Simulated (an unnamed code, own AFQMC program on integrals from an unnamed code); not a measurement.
# NH₂O (doublet): quantum Monte Carlo beside coupled cluster at distance N1–O2 = 2.187 Å, cc-pVDZ, part 2 of 2

unnamed code, Gaussian basis, and an in-house AFQMC program on its integrals; all values are calculated; cc-pVDZ, frozen cores. The steps go on from the part before.

### 8 CCSD(T) on UHF

The input, in.yaml:

```yaml
crystal:
  periodic: [false, false, false]
  atoms:
    - {symbol: N, position_ang: [0.000000, -0.283017, 1.127821]}
    - {symbol: O, position_ang: [0.000000, 0.245155, -0.994442]}
    - {symbol: H, position_ang: [0.000000, 0.645218, 1.564809]}
    - {symbol: H, position_ang: [0.000000, -0.603743, -1.452277]}
basis:
  gaussian: {orbitals: cc-pVDZ}
magnetization: {spin_polarized: true, initial_magnetization: 1}
correlation: {method: ccsd_t, electrons: outside_noble_gas, hamiltonian_folder: ham}
```

Command:

```sh
$ dft run in.yaml --threads 1 --pin off --events-out ev --progress --plain --max-ram 1382MiB
```

Output:

```text
Functional definition: HF
  name "HF"
  cite "Fock, Z. Phys. 61, 126 (1930) doi:10.1007/BF01340294"
  parent pbe
  exchange = exact_x
  correlation = 0
356 factors; integrals over basis functions are off by at most 1.4e-3 eV
mean field evaluation 1: about -3539.6828 eV, gradient 2.9e1 eV
mean field evaluation 2: about -3539.7184 eV, gradient 2.9e1 eV
mean field evaluation 4: about -3543.8233 eV, gradient 3.2e0 eV
mean field evaluation 8: about -3544.0233 eV, gradient 8.3e-1 eV
mean field evaluation 16: about -3547.2774 eV, gradient 8.4e-4 eV
mean field evaluation 32: about -3547.2774 eV, gradient 2.1e-6 eV
mean field evaluation 64: about -3544.6322 eV, gradient 3.7e0 eV
mean field evaluation 96: about -3546.7456 eV, gradient 9.5e-4 eV
mean field evaluation 128: about -3547.1239 eV, gradient 7.3e-1 eV
mean field evaluation 160: about -3539.3007 eV, gradient 1.7e1 eV
mean field evaluation 192: about -3545.9057 eV, gradient 1.5e-1 eV
mean field evaluation 224: about -3546.4482 eV, gradient 6.9e-1 eV
mean field evaluation 256: about -3545.8894 eV, gradient 5.7e-1 eV
mean field evaluation 288: about -3546.4503 eV, gradient 4.4e-1 eV
mean field evaluation 320: about -3544.5965 eV, gradient 5.9e-1 eV
mean field evaluation 352: about -3544.3534 eV, gradient 4.2e-1 eV
mean field evaluation 384: about -3544.3506 eV, gradient 8.8e-1 eV
mean field evaluation 416: about -3543.9809 eV, gradient 2.8e-3 eV
mean field evaluation 448: about -3546.7449 eV, gradient 1.9e-1 eV
mean field evaluation 480: about -3545.9230 eV, gradient 4.2e-2 eV
mean field evaluation 512: about -3544.6085 eV, gradient 7.7e-2 eV
mean field evaluation 544: about -3542.4741 eV, gradient 6.2e-4 eV
mean field evaluation 576: about -3545.9059 eV, gradient 1.5e-3 eV
mean field evaluation 608: about -3541.5916 eV, gradient 5.7e-3 eV
mean field evaluation 640: about -3544.3188 eV, gradient 3.5e-1 eV
mean field evaluation 672: about -3545.9059 eV, gradient 3.3e-2 eV
mean field evaluation 704: about -3542.8682 eV, gradient 1.3e-1 eV
mean field evaluation 736: about -3540.0797 eV, gradient 5.9e-2 eV
mean field evaluation 768: about -3538.1448 eV, gradient 1.4e1 eV
mean field evaluation 800: about -3542.1935 eV, gradient 1.0e0 eV
mean field evaluation 832: about -3546.6620 eV, gradient 1.8e0 eV
mean field evaluation 864: about -3545.8906 eV, gradient 8.0e-1 eV
mean field evaluation 896: about -3544.3896 eV, gradient 8.0e-1 eV
mean field evaluation 928: about -3542.8684 eV, gradient 4.0e-3 eV
mean field evaluation 960: about -3543.9809 eV, gradient 2.4e-3 eV
mean field evaluation 992: about -3544.6036 eV, gradient 3.0e-1 eV
mean field evaluation 1024: about -3545.9231 eV, gradient 2.3e-2 eV
mean field evaluation 1056: about -3543.0704 eV, gradient 2.3e-2 eV
mean field evaluation 1088: about -3534.8710 eV, gradient 3.1e1 eV
mean field evaluation 1120: about -3544.4889 eV, gradient 1.5e-4 eV
mean field -3547.27737835 eV, -130.3600392234 hartree, gradient 3.2e-6 eV, S^2 1.689204; 20 other end points of the search recorded, 0 dependent functions left out
determinant -3547.27737835 eV, -130.3600392234 hartree, with singles and doubles -3555.32880359 eV, -130.6559236436 hartree
determinant -3546.74563634 eV, -130.3404980649 hartree, with singles and doubles -3554.66556347 eV, -130.6315500187 hartree
determinant -3546.45448097 eV, -130.3297983024 hartree, with singles and doubles -3554.78237096 eV, -130.6358426146 hartree
determinant -3545.92311345 eV, -130.3102709064 hartree, with singles and doubles -3554.08731172 eV, -130.6102996587 hartree
determinant -3545.90592202 eV, -130.3096391328 hartree, with singles and doubles -3554.06502308 eV, -130.6094805664 hartree
determinant -3545.79497098 eV, -130.3055617573 hartree, with singles and doubles -3553.95823081 eV, -130.6055560228 hartree
determinant -3544.61597745 eV, -130.2622345443 hartree, with singles and doubles -3553.27801248 eV, -130.5805584602 hartree
determinant -3544.48891419 eV, -130.2575650557 hartree, with singles and doubles -3552.96633140 eV, -130.5691043918 hartree
determinant -3543.98085901 eV, -130.2388943720 hartree, with singles and doubles -3552.71993962 eV, -130.5600496611 hartree
determinant -3547.27737835 eV, -130.3600392234 hartree, with singles and doubles -3555.36280424 eV, -130.6571731445 hartree
determinant -3546.45448097 eV, -130.3297983024 hartree, with singles and doubles -3554.88668079 eV, -130.6396759303 hartree
determinant -3544.02962061 eV, -130.2406863279 hartree, with singles and doubles -3554.89933693 eV, -130.6401410348 hartree
2 core orbitals not correlated: weight in the atoms' cores, before any rotation towards them, 1.000 or more for the frozen orbitals, at most 0.000 for the correlated occupied ones
reference -3547.27737835 eV, -130.3600392234 hartree; 7, 6 occupied and 29, 30 virtual orbitals, 356 factors
second order -7.05643901 eV of doubles, -0.00000000 eV of singles
cycle   1  -8.08542681 eV  change   -9.2e-7 eV  update   2.9e-6
perturbative correction -0.16198916 eV, -0.0059529920 hartree
Total energy: -3555.52479433 eV, -130.6631261702 hartree
```

Run time: 11 s. Hardware: 1 thread of Intel Xeon Platinum 8259CL at 2.50GHz (Skylake/Cascade Lake), shared host.

From the report: ⟨S²⟩ of the determinant 1.689 (pure doublet: 0.75); correlation -8.2474 eV; T1 0.028; largest double amplitude 0.09. The determinant is far from a pure spin state, so its energy mixes those of several spin states (harmless only where they are near-degenerate, as at dissociation).

This run also writes the integrals to the folder ham.

### 9 Phaseless AFQMC, CISD trial on UHF

It reads the integrals that the CCSD(T) run on this determinant wrote.

Command:

```sh
$ afqmc ham --method phaseless --trial cisd --walkers 60 --populations 1 --least-time 40 --time-step 0.005 --steps-per-block 50 --equilibration-blocks 40 --max-blocks 300 --target-error 0.00086 --factor-cut 1e-05 --start spin_pure --seed 1915 --release-times 0.24,0.51,0.99,1.62,2.4 --release-step 0.03 --release-every 4 --taylor-order 6
```

Output:

```text
orbitals 36  electrons 7 6  factors 257 of 356
reference energy -130.36003922 Eh
CCSD correlation -0.29713347 Eh in 21 cycles, weight of the determinant in the CISD state 0.8775
energy of the start -130.616794 Eh
 block  time / (1/Eh)  mean weight  energy / Eh
     1     0.250  1.0014  -130.646191
     2     0.500  1.0009  -130.661519
     3     0.750  0.9974  -130.655318
     4     1.000  0.9985  -130.663336
     5     1.250  0.9988  -130.665100
     6     1.500  0.9983  -130.666711
     7     1.750  1.0008  -130.669558
     8     2.000  0.9982  -130.673983
     9     2.250  0.9989  -130.659826
    10     2.500  0.9986  -130.668465
    11     2.750  0.9994  -130.670162
    16     4.000  0.9987  -130.670605
    21     5.250  1.0021  -130.667075
    26     6.500  0.9985  -130.679235
    31     7.750  1.0012  -130.667534
    36     9.000  0.9998  -130.667673
    41    10.250  0.9927  -130.671647
    46    11.500  0.9967  -130.670252
    51    12.750  0.9953  -130.660753
    56    14.000  1.0014  -130.670210
    61    15.250  1.0031  -130.663000
    66    16.500  0.9997  -130.667368
    71    17.750  1.0023  -130.667546
    76    19.000  0.9996  -130.684403
    81    20.250  0.9977  -130.674799
    86    21.500  1.0026  -130.681111
    91    22.750  0.9909  -130.669504
    96    24.000  1.0037  -130.683082
   101    25.250  0.9996  -130.662237
   106    26.500  1.0001  -130.668889
   111    27.750  0.9969  -130.667527
   116    29.000  1.0009  -130.666822
   121    30.250  1.0018  -130.662769
   126    31.500  0.9986  -130.666788
   131    32.750  0.9958  -130.677920
   136    34.000  1.0011  -130.668837
   141    35.250  0.9987  -130.671565
   146    36.500  0.9996  -130.675533
   151    37.750  1.0023  -130.665110
   156    39.000  1.0034  -130.668835
   161    40.250  0.9992  -130.665106
   166    41.500  1.0014  -130.672699
   171    42.750  1.0012  -130.665266
   176    44.000  1.0030  -130.672117
   181    45.250  0.9999  -130.674300
   186    46.500  0.9995  -130.668066
   191    47.750  1.0013  -130.678195
   196    49.000  1.0006  -130.661700
blocks merged  error / Eh  count
     1  0.000480  160
     2  0.000561  80
     4  0.000608  40
     8  0.000663  20
    16  0.000678  10
released: time / (1/Eh)  energy / Eh  error  mean overlap
  0.24  -130.670453  0.001017  1.0011
  0.51  -130.669726  0.001062  1.0294
  0.99  -130.671666  0.001228  1.0042
  1.62  -130.670796  0.001272  1.0122
  2.40  -130.668042  0.001800  1.0829
energy -130.669080 +/- 0.000663 Eh
```

Energy -3555.6868 ± 0.0180 eV. Caveats: constraint bias not in the error.

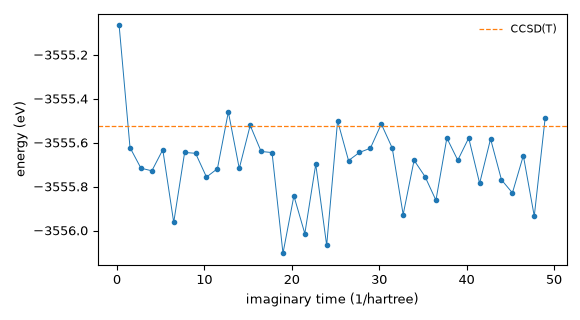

Block energies along the walk.

### 10 Phaseless AFQMC, single-determinant trial on UHF

It reads the integrals that the CCSD(T) run on this determinant wrote.

Command:

```sh
$ afqmc ham --method phaseless --trial hf --walkers 120 --populations 1 --least-time 40 --time-step 0.005 --steps-per-block 20 --equilibration-blocks 160 --max-blocks 600 --target-error 0.00258 --factor-cut 1e-05 --start spin_pure --seed 2904 --taylor-order 6
```

Output:

```text
orbitals 36  electrons 7 6  factors 257 of 356
reference energy -130.36003922 Eh
CCSD correlation -0.29713347 Eh in 21 cycles, weight of the determinant in the CISD state 0.8775
energy of the start -130.371411 Eh
 block  time / (1/Eh)  mean weight  energy / Eh
     1     0.100  1.0033  -130.463819
     2     0.200  1.0019  -130.531554
     3     0.300  1.0023  -130.558077
     4     0.400  1.0044  -130.621175
     5     0.500  1.0029  -130.655285
     6     0.600  1.0018  -130.664393
     7     0.700  1.0005  -130.662450
     8     0.800  0.9999  -130.692736
     9     0.900  0.9982  -130.694534
    10     1.000  0.9993  -130.693162
    15     1.500  0.9988  -130.664210
    29     2.900  0.9995  -130.685313
    43     4.300  1.0006  -130.710995
    57     5.700  1.0000  -130.667453
    71     7.100  1.0025  -130.665839
    85     8.500  1.0005  -130.657661
    99     9.900  1.0007  -130.658006
   113    11.300  0.9985  -130.647071
   127    12.700  1.0039  -130.692604
   141    14.100  1.0011  -130.660547
   155    15.500  0.9996  -130.651541
   169    16.900  1.0005  -130.650485
   183    18.300  1.0018  -130.648251
   197    19.700  0.9994  -130.677885
   211    21.100  0.9996  -130.679102
   225    22.500  1.0003  -130.675893
   239    23.900  0.9994  -130.706168
   253    25.300  0.9987  -130.697489
   267    26.700  0.9929  -130.663487
   281    28.100  1.0023  -130.668423
   295    29.500  1.0002  -130.694927
   309    30.900  1.0002  -130.672698
   323    32.300  1.0026  -130.667406
   337    33.700  1.0006  -130.674352
   351    35.100  0.9971  -130.680410
   365    36.500  1.0009  -130.670309
   379    37.900  1.0015  -130.696190
   393    39.300  0.9988  -130.654251
   407    40.700  0.9995  -130.635897
   421    42.100  0.9985  -130.639644
   435    43.500  0.9992  -130.650833
   449    44.900  1.0032  -130.708813
   463    46.300  0.9999  -130.668067
   477    47.700  0.9990  -130.685990
   491    49.100  1.0023  -130.673449
   505    50.500  1.0016  -130.688129
   519    51.900  1.0026  -130.671232
   533    53.300  1.0000  -130.680350
   547    54.700  0.9984  -130.692961
blocks merged  error / Eh  count
     1  0.001139  400
     2  0.001458  200
     4  0.001838  100
     8  0.002247  50
    16  0.002523  25
    32  0.002876  12
energy -130.673743 +/- 0.002523 Eh
```

Energy -3555.8137 ± 0.0686 eV. Caveats: constraint bias not in the error.

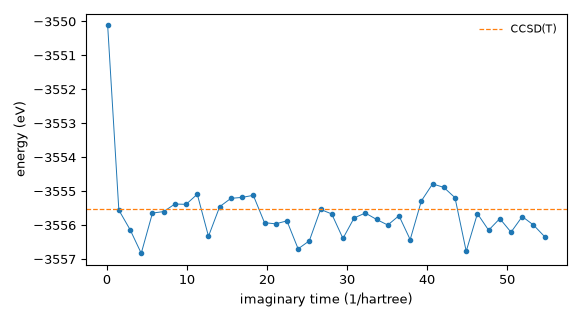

Block energies along the walk.

### 11 All levels side by side

On the UHF determinant, counted from CCSD(T) (a yardstick, not exact):

| level | energy (eV) | from CCSD(T) (kcal/mol) | statistical error (kcal/mol) |
| --- | --- | --- | --- |
| HF | -3547.2774 | +190.19 |  |
| MP2 | -3554.3338 | +27.46 |  |
| CCSD | -3555.3628 | +3.74 |  |
| CCSD(T) | -3555.5248 | 0.00 |  |
| Phaseless AFQMC, CISD trial, step 0.005, 60 walkers | -3555.6868 | -3.74 | 0.42 |
| Phaseless AFQMC, single-determinant trial, step 0.005, 120 walkers | -3555.8137 | -6.66 | 1.58 |

The functionals' totals stand on their own zeros and serve differences with other points: PBE -3560.034 eV; r2SCAN -3562.328 eV; PBE0 -3560.113 eV; B3LYP -3564.066 eV; wB97M-V -3562.632 eV; B2PLYP -3560.764 eV.

### 12 What came out

What follows sums up all 2 parts.

| quantity | value |
| --- | --- |
| Phaseless AFQMC, CISD trial on UHF from CCSD(T) | -3.74 ± 0.42 kcal/mol |
| Phaseless AFQMC, single-determinant trial on UHF from CCSD(T) | -6.66 ± 1.58 kcal/mol |

**Reading.** On UHF the phaseless walk with the CISD trial lies -3.74 kcal/mol from CCSD(T), 9 times its error bar. Error bars are statistical and leave out the constraint, the time step and what remains of the start.
